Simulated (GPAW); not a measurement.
**SnTe3: what the settings do to the optical spectrum**

Aim: to see which settings the spectrum of SnTe3 depends on, and what each costs.

Method: DFT, revPBE, plane-wave PAW (GPAW data sets), scalar-relativistic, RPA, optical limit, in GPAW 26.7.0.

### 1. The structure

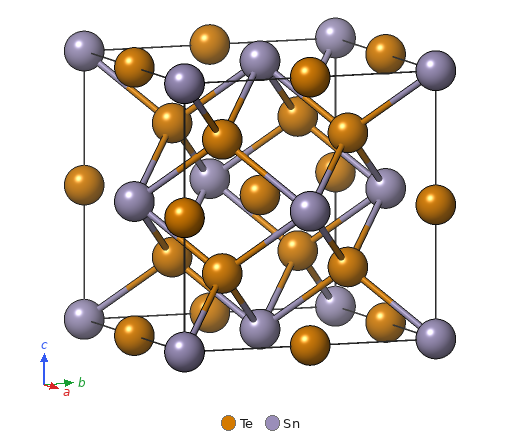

Start, viewed slightly off an axis; tellurium orange, tin purple. This picture shows the conventional cell, with its axes. Some periodic images of atoms are drawn too.

Coordinates:

```cif
data_structure
_symmetry_space_group_name_H-M 'P 1'
_symmetry_Int_Tables_number 1
_cell_length_a 5.4606
_cell_length_b 5.4606
_cell_length_c 5.4606
_cell_angle_alpha 60.000
_cell_angle_beta 60.000
_cell_angle_gamma 60.000
_cell_volume 115.13
loop_
_atom_site_label
_atom_site_type_symbol
_atom_site_fract_x
_atom_site_fract_y
_atom_site_fract_z
_atom_site_occupancy
Te1 Te 0.50000 0.50000 0.50000 1
Te2 Te 0.75000 0.75000 0.75000 1
Te3 Te 0.25000 0.25000 0.25000 1
Sn4 Sn 0.00000 0.00000 0.00000 1
```

### 2. Ground state

The self-consistent density comes first; it also tells whether there is a gap, which decides the occupations and the need for a Drude term.

This step: DFT, revPBE, plane-wave PAW (GPAW data sets), scalar-relativistic, ground state (GPAW 26.7.0).

Input file gs.py:

```python
from ase import Atoms
from ase.dft.bandgap import bandgap
from gpaw import GPAW, PW, FermiDirac

atoms = Atoms(['Te', 'Te', 'Te', 'Sn'],
              cell=[[0.000000000000, 3.861219000000, 3.861219000000],
                    [3.861219000000, 0.000000000000, 3.861219000000],
                    [3.861219000000, 3.861219000000, 0.000000000000]],
              scaled_positions=[[0.500000000000, 0.500000000000, 0.500000000000],
                                [0.750000000000, 0.750000000000, 0.750000000000],
                                [0.250000000000, 0.250000000000, 0.250000000000],
                                [0.000000000000, 0.000000000000, 0.000000000000]],
              pbc=[True, True, True])
atoms.calc = GPAW(mode=PW(500), xc='revPBE', kpts={'size': (5, 5, 5), 'gamma': True},
                  occupations=FermiDirac(0.05), maxiter=150, txt='gs.txt')
print('energy (eV)', atoms.get_potential_energy())
print('Fermi level (eV)', atoms.calc.get_fermi_level())
print('valence electrons', atoms.calc.get_number_of_electrons())
print('gap (eV)', bandgap(atoms.calc, output=None)[0])
print('direct gap (eV)', bandgap(atoms.calc, direct=True, output=None)[0])
atoms.calc.write('gs.gpw')
```

Launch:

```console
$ OMP_NUM_THREADS=1 python gs.py
```

Numbers of over 12 decimals in the logs are rounded to 6 here.

Output:

```text
__  _  _
 | _ |_)|_||  |
 |__||  | ||/\| - 26.7.0

Versions:
  Python: 3.12.14
  ASE:    3.29.0
  Numpy:  2.5.5
  Scipy:  1.18.1
  Libxc:  7.0.0

Input parameters:
  mode=PW(ecut=500.0),
  kpts=MonkhorstPack(size=(5, 5, 5), gamma=True),
  maxiter=150,
  occupations=Occupations(name='fermi-dirac', width=0.05, fixmagmom=False),
  xc=XC(name='revPBE')

Diagonalizing LCAO Hamiltonian
Converting LCAO to pw mode

[...]
| band index |      eig [eV] | occ [0-2] |
|          0 |       -14.304 |     2.000 |
|        ... |               |           |
|         10 |         4.080 |     2.000 |
|         11 |         4.080 |     2.000 |
[...]
|         19 |        11.492 |     0.000 |
|         20 |        11.492 |     0.000 |

No gap
No difference between direct/indirect transitions

--- standard output ---
energy (eV) -11.552420
Fermi level (eV) 7.200511
valence electrons 32.0
gap (eV) 0.0
direct gap (eV) 0.0
[key lines of the parts left out:]
Converged in 8 steps
Free energy:     -11.574551
dipole moment: (-26.106030, -26.106030, -26.106030)  # |e|*Ang
```

It took 12 s on 1 thread of Arm Neoverse V2, shared host; peak memory 0.17 GiB.

Read-outs, printed or worked out from the files:

| Property | Result |
| --- | --- |
| energy | -11.55 eV |
| Fermi energy | 7.201 eV |
| electrons | 32 |

There are states at the Fermi level within the smearing, so the occupations stay smeared and the carriers get a Drude term.

### 3. Bands for the response

The response needs many more empty bands than the density does.

This step: DFT, revPBE, plane-wave PAW (GPAW data sets), scalar-relativistic, bands at fixed density (GPAW 26.7.0).

Input file nscf.py:

```python
from ase.dft.bandgap import bandgap
from gpaw import GPAW, FermiDirac

calc = GPAW('gs.gpw').fixed_density(kpts={'size': (8, 8, 8), 'gamma': True}, nbands=76, convergence={'bands': 70},
                                    occupations=FermiDirac(0.05), txt='nscf.txt')
print('gap (eV)', bandgap(calc, output=None)[0])
print('direct gap (eV)', bandgap(calc, direct=True, output=None)[0])
print('top band over the Fermi level (eV)', min(calc.get_eigenvalues(kpt=k)[69] for k in range(len(calc.get_ibz_k_points()))) - calc.get_fermi_level())
calc.write('full.gpw', mode='all')
```

Launch:

```console
$ OMP_NUM_THREADS=1 python nscf.py
```

Output:

```text
Diagonalizing LCAO Hamiltonian
Converting LCAO to pw mode
convergence criteria:
- Maximum integral of absolute [eigenst]ate change: 4e-08 eV^2 / valence electron
maximum number of iterations: 150

SCF iterations
|iter     |      energy | eigst |  dens |
|iter:   1||             | +3.73 |       |
|iter:   2||             | +2.51 |       |
|iter:   3||             | +1.61 |       |
[...]
|iter:  21||             | -6.73 |       |
|iter:  22||             | -7.10 |       |
|iter:  23||             | -7.46c|       |
SCF steps: 23
  __  _  _
 | _ |_)|_||  |
 |__||  | ||/\| - 26.7.0

Versions:
  Python: 3.12.14
  ASE:    3.29.0
  Numpy:  2.5.5
  Scipy:  1.18.1
  Libxc:  7.0.0

Input parameters:
  mode=PW(ecut=500.0),
  convergence={'bands': 70},
  gpts=array([30, 30, 30]),
  kpts=MonkhorstPack(size=(8, 8, 8), gamma=True),
  maxiter=150,
  nbands=76,
  occupations=Occupations(name='fermi-dirac', width=0.05, fixmagmom=False),
  parallel={},
  xc=XC(name='revPBE')

--- standard output ---
gap (eV) 0.0
direct gap (eV) 0.0
top band over the Fermi level (eV) 27.144032
```

Wall time 4.7 min (1 thread); peak memory 0.3 GiB.

### 4. Dielectric function, RPA

Transitions between filled and empty bands, summed over the zone, give the optical response, so mesh, band count and broadening shape it.

The induced potential is part of this response.

This step: DFT, revPBE, plane-wave PAW (GPAW data sets), scalar-relativistic, RPA, optical limit (GPAW 26.7.0).

Input file df.py:

```python
from gpaw.response.df import DielectricFunction

df = DielectricFunction('full.gpw', frequencies={'type': 'nonlinear', 'domega0': 0.03, 'omega2': 8},
                        ecut=80,
                        eta=0.15,
                        nbands=70,
                        rate=0.2,
                        txt='df.txt')
for direction in ['x']:
    df.get_dielectric_function(xc='RPA', direction=direction, filename=f'df_{direction}.csv')
```

Launch:

```console
$ OMP_NUM_THREADS=1 python df.py
```

Output:

```text
Using integrator: PointIntegrator
NonLinearFrequencyDescriptor(from 0.000 to 53.065 eV, 473 points)
Nonperiodic BCs:  [False False False]
Using integrator: PointIntegrator
NonLinearFrequencyDescriptor(from 0.000 to 53.065 eV, 473 points)
Nonperiodic BCs:  [False False False]
Using integrator: PointIntegrator

Calculating chi0 body with:
    Ground state adapter containing:
    Number of spins: 1
    Number of kpoints: 512
    Number of irreducible kpoints: 29
    Number of completely occupied states: 13
    Number of partially occupied states: 18

[...]
Integral kind: spectral function wings

Calculating drude chi0 with:
    Number of frequency points:473
    Plasma frequency decay rate: 0.2 eV

    Ground state adapter containing:
    Number of spins: 1
    Number of kpoints: 512
    Number of irreducible kpoints: 29
    Number of completely occupied states: 13
    Number of partially occupied states: 18

Symmetries of q_c:
    Direct symmetries (Uq -> q): 48
    Indirect symmetries (TUq -> q): 0
In total 48 allowed symmetries.

29 groups of equivalent kpoints. 94.3359375% reduction.

Integral kind: intraband
Plasma frequency:
[[5.28-0.j 0.  -0.j 0.  -0.j]
 [0.  -0.j 5.28-0.j 0.  +0.j]
 [0.  -0.j 0.  +0.j 5.28-0.j]]
```

Run time: 41 s. Hardware: 1 thread; peak memory 0.88 GiB.

Numbers from this step:

```
centre of weight of the strongest loss peak in the window : 16.89 eV
```

The Im ε, E ∥ x has structure finer than the step of the table below, so its rows give means over 2 eV, whole bins alone (the curve runs from 0.619 to 25.0 eV). Peaks (eV: height): 2.7: 15.0.

Sum at mesh points, not converged in k. The Im ε, E ∥ x by photon energy; means over each step:

```csv
photon energy (eV),"Im ε, E ∥ x"
2,24.8
4,6.39
6,3.21
8,2.18
10,1.21
12,0.880
14,0.646
16,0.443
18,0.280
20,0.210
22,0.214
```

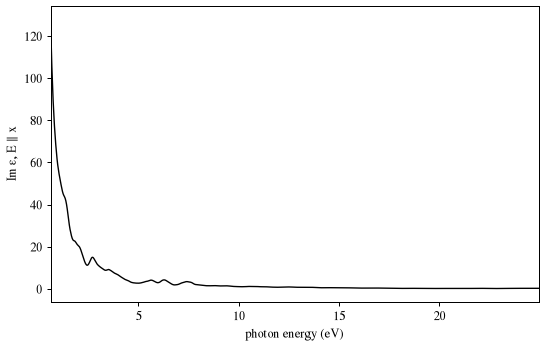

Im ε, E ∥ x against photon energy.

### 5. Fewer bands

Transitions reach only as high as the empty bands summed, and the bands left out also lower the static response.

Changes to df.py since step 4:

```diff
@@ -5,3 +5,3 @@
                         eta=0.15,
-                        nbands=70,
+                        nbands=34,
                         rate=0.2,
```

Launch:

```console
$ OMP_NUM_THREADS=1 python df.py
```

Output:

```text
Using integrator: PointIntegrator
NonLinearFrequencyDescriptor(from 0.000 to 36.000 eV, 420 points)
Nonperiodic BCs:  [False False False]
Using integrator: PointIntegrator
NonLinearFrequencyDescriptor(from 0.000 to 36.000 eV, 420 points)
Nonperiodic BCs:  [False False False]
Using integrator: PointIntegrator

Calculating chi0 body with:
    Ground state adapter containing:
    Number of spins: 1
    Number of kpoints: 512
    Number of irreducible kpoints: 29
    Number of completely occupied states: 13
    Number of partially occupied states: 18

[...]
Integral kind: spectral function wings

Calculating drude chi0 with:
    Number of frequency points:420
    Plasma frequency decay rate: 0.2 eV

    Ground state adapter containing:
    Number of spins: 1
    Number of kpoints: 512
    Number of irreducible kpoints: 29
    Number of completely occupied states: 13
    Number of partially occupied states: 18

Symmetries of q_c:
    Direct symmetries (Uq -> q): 48
    Indirect symmetries (TUq -> q): 0
In total 48 allowed symmetries.

29 groups of equivalent kpoints. 94.3359375% reduction.

Integral kind: intraband
Plasma frequency:
[[5.28-0.j 0.  -0.j 0.  -0.j]
 [0.  -0.j 5.28-0.j 0.  +0.j]
 [0.  -0.j 0.  +0.j 5.28-0.j]]
```

Run time: 22 s. Hardware: 1 thread; peak memory 0.81 GiB.

The runs together. The Im ε by photon energy; read off at these points:

| photon energy (eV) | base run | fewer bands |
| --- | --- | --- |
| 1.0 | 57.3 | 57.2 |
| 2.0 | 20.6 | 20.5 |
| 2.7 | 15.0 | 15.0 |
| 3.0 | 11.2 | 11.2 |
| 4.0 | 6.55 | 6.56 |
| 5.0 | 2.71 | 2.71 |
| 5.6 | 4.11 | 4.11 |
| 6.0 | 2.99 | 2.99 |
| 6.3 | 4.25 | 4.27 |
| 7.0 | 2.18 | 2.19 |
| 7.4 | 3.44 | 3.48 |
| 8.0 | 1.93 | 1.99 |
| 9.0 | 1.43 | 1.46 |
| 10.0 | 1.07 | 1.09 |
| 11.0 | 1.06 | - |
| 12.0 | 0.797 | - |
| 13.0 | 0.768 | - |
| 14.0 | 0.571 | - |
| 15.0 | 0.542 | - |
| 16.0 | 0.363 | - |
| 17.0 | 0.388 | - |
| 18.0 | 0.241 | - |
| 19.0 | 0.238 | - |
| 20.0 | 0.218 | - |
| 21.0 | 0.197 | - |
| 22.0 | 0.255 | - |
| 23.0 | 0.184 | - |
| 24.0 | 0.268 | - |

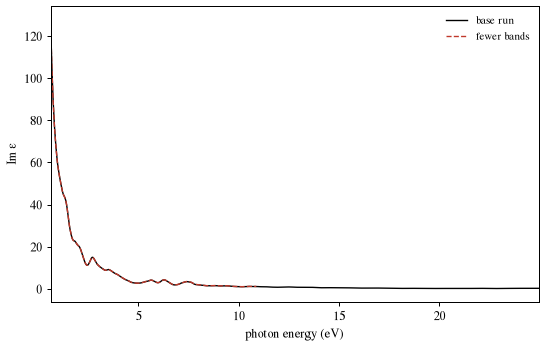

Im ε, plotted against photon energy.

The Im ε (base run) has a distinct peak at 2.70 eV. 

### 6. One more variant

In this try the input is made faulty on purpose, to show what that does.

This step: DFT, revPBE, plane-wave PAW (GPAW data sets), scalar-relativistic, linear-response TDDFT with the alda2 kernel, optical limit (GPAW 26.7.0).

Input file df.py:

```python
from gpaw.response.df import DielectricFunction

df = DielectricFunction('full.gpw', frequencies={'type': 'nonlinear', 'domega0': 0.03, 'omega2': 8},
                        ecut=80,
                        eta=0.15,
                        nbands=70,
                        rate=0.2,
                        txt='df.txt')
for direction in ['x']:
    df.get_dielectric_function(xc='ALDA2', direction=direction, filename=f'df_{direction}.csv')
```

Launch:

```console
$ OMP_NUM_THREADS=1 python df.py
```

Output:

```text
Using integrator: PointIntegrator
NonLinearFrequencyDescriptor(from 0.000 to 53.065 eV, 473 points)
Nonperiodic BCs:  [False False False]
Using integrator: PointIntegrator
NonLinearFrequencyDescriptor(from 0.000 to 53.065 eV, 473 points)
Nonperiodic BCs:  [False False False]
Using integrator: PointIntegrator

Calculating chi0 body with:
    Ground state adapter containing:
    Number of spins: 1
    Number of kpoints: 512
    Number of irreducible kpoints: 29
    Number of completely occupied states: 13
    Number of partially occupied states: 18

    Linear response parametrization:
    q_c: [0.0, 0.0, 0.0]
    Number of frequency points: 473
    Planewave cutoff: 80.0
    Number of bands: 70
    Number of planewaves: 169
    Broadening (eta): 0.15

Integrating chi0 body.

Symmetries of q_c:
    Direct symmetries (Uq -> q): 48
    Indirect symmetries (TUq -> q): 0
In total 48 allowed symmetries.

29 groups of equivalent kpoints. 94.3359375% reduction.

Integral kind: spectral function

Calculating chi0 optical extensions with:
    Ground state adapter containing:
    Number of spins: 1
    Number of kpoints: 512
    Number of irreducible kpoints: 29
    Number of completely occupied states: 13
    Number of partially occupied states: 18

    Linear response parametrization:
    Number of frequency points: 473
    Planewave cutoff: 80.0
    Number of bands: 70
    Number of planewaves: 169
    Broadening (eta): 0.15
Integrating chi0 head and wings.

Symmetries of q_c:
    Direct symmetries (Uq -> q): 48
    Indirect symmetries (TUq -> q): 0
In total 48 allowed symmetries.

29 groups of equivalent kpoints. 94.3359375% reduction.

Integral kind: spectral function wings

Calculating drude chi0 with:
    Number of frequency points:473
    Plasma frequency decay rate: 0.2 eV

    Ground state adapter containing:
    Number of spins: 1
    Number of kpoints: 512
    Number of irreducible kpoints: 29
    Number of completely occupied states: 13
    Number of partially occupied states: 18

Symmetries of q_c:
    Direct symmetries (Uq -> q): 48
    Indirect symmetries (TUq -> q): 0
In total 48 allowed symmetries.

29 groups of equivalent kpoints. 94.3359375% reduction.

Integral kind: intraband
Plasma frequency:
[[5.28-0.j 0.  -0.j 0.  -0.j]
 [0.  -0.j 5.28-0.j 0.  +0.j]
 [0.  -0.j 0.  +0.j 5.28-0.j]]

--- standard output ---
[traceback left out]
AssertionError
```

Run time: 40 s. Hardware: 1 thread; peak memory 0.88 GiB.

The run ended with an error.

The fault put into the input: a kernel that the program lacks.

The cure is a kernel that the program knows, such as RPA or ALDA.

### 7. Broadening, 0.3 eV

Only the lines' width or shape changes, not the transitions.

This step: DFT, revPBE, plane-wave PAW (GPAW data sets), scalar-relativistic, RPA, optical limit (GPAW 26.7.0).

Input file df.py:

```python
from gpaw.response.df import DielectricFunction

df = DielectricFunction('full.gpw', frequencies={'type': 'nonlinear', 'domega0': 0.03, 'omega2': 8},
                        ecut=80,
                        eta=0.3,
                        nbands=70,
                        rate=0.2,
                        txt='df.txt')
for direction in ['x']:
    df.get_dielectric_function(xc='RPA', direction=direction, filename=f'df_{direction}.csv')
```

Launch:

```console
$ OMP_NUM_THREADS=1 python df.py
```

Output:

```text
Using integrator: PointIntegrator
NonLinearFrequencyDescriptor(from 0.000 to 53.065 eV, 473 points)
Nonperiodic BCs:  [False False False]
Using integrator: PointIntegrator
NonLinearFrequencyDescriptor(from 0.000 to 53.065 eV, 473 points)
Nonperiodic BCs:  [False False False]
Using integrator: PointIntegrator

Calculating chi0 body with:
    Ground state adapter containing:
    Number of spins: 1
    Number of kpoints: 512
    Number of irreducible kpoints: 29
    Number of completely occupied states: 13
    Number of partially occupied states: 18

[...]
Integral kind: spectral function wings

Calculating drude chi0 with:
    Number of frequency points:473
    Plasma frequency decay rate: 0.2 eV

    Ground state adapter containing:
    Number of spins: 1
    Number of kpoints: 512
    Number of irreducible kpoints: 29
    Number of completely occupied states: 13
    Number of partially occupied states: 18

Symmetries of q_c:
    Direct symmetries (Uq -> q): 48
    Indirect symmetries (TUq -> q): 0
In total 48 allowed symmetries.

29 groups of equivalent kpoints. 94.3359375% reduction.

Integral kind: intraband
Plasma frequency:
[[5.28-0.j 0.  -0.j 0.  -0.j]
 [0.  -0.j 5.28-0.j 0.  +0.j]
 [0.  -0.j 0.  +0.j 5.28-0.j]]
```

Elapsed: 42 s, on 1 thread; peak memory 0.88 GiB.

Read-outs, printed or worked out from the files:

```
centre of weight of the strongest loss peak in the window : 16.84 eV
```

The Im ε has structure finer than the step of the table below, so its rows give means over 1 eV, whole bins alone (the curve runs from 0.619 to 25.0 eV). Peaks (eV: height): base run 2.7: 15.0.

The runs together. The Im ε by photon energy; means over each step:

```
photon energy (eV)  base run  broadening, 0.3 eV
                 2      20.0                21.0
                 3      11.4                11.4
                 4      6.47                6.57
                 5      3.10                3.54
                 6      3.70                3.56
                 7      2.63                2.73
                 8      2.11                2.15
                 9      1.47                1.51
                10      1.13                1.19
                11      1.08                1.08
                12     0.841               0.876
                13     0.803               0.807
                14     0.627               0.646
                15     0.552               0.556
                16     0.405               0.430
                17     0.384               0.384
                18     0.256               0.278
                19     0.241               0.250
                20     0.208               0.220
                21     0.198               0.210
                22     0.233               0.232
                23     0.201               0.213
                24     0.266               0.260
```

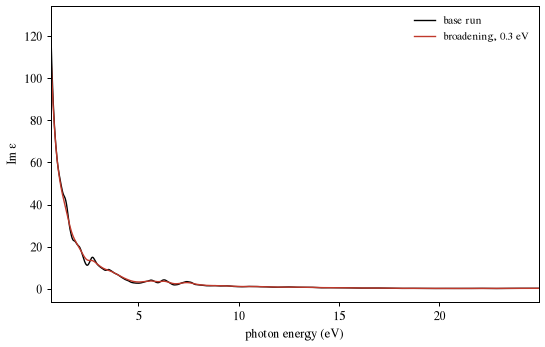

Im ε against photon energy.

The centre of weight of the strongest loss peak goes from 16.9 to 16.8 eV, at about the same cost with the bands' step included (this step alone took 42 s, against 41 s).

### 8. Summary of results

| Item | Value |
| --- | --- |
| centre of weight of the strongest loss peak in the window, first axis | 16.9 eV |

The centre of weight of the loss peak changes by under 1 % in “broadening, 0.3 eV”. The carriers' damping of 0.2 eV is typed, not computed; it shapes the response at the lowest energies. Spin-orbit coupling is left out although heavy atoms are present. GPAW's carrier term has the form −ωp²/(ω + i·rate)², which damps like twice the rate and fails at low energy, so the curves leave the lowest energies out. In the base run the sum runs over mesh points 0.18 Å⁻¹ apart with no interpolation, so peaks are partly noise of the mesh, and the Drude plasma energy, a sum over the Fermi surface, isn't converged.

[Machine, clock and banner lines and Python warnings are left out of the logs.]

[Logs are printed without paths, hosts, clocks, repeated set-up lines and the standing remarks that a program may print on its own settings, such as how far it seeks lower states.]

[Hosts, paths, dates, database ids (printed as entryN), source tags and the programs' standing remarks are cut or masked in the printed files.]
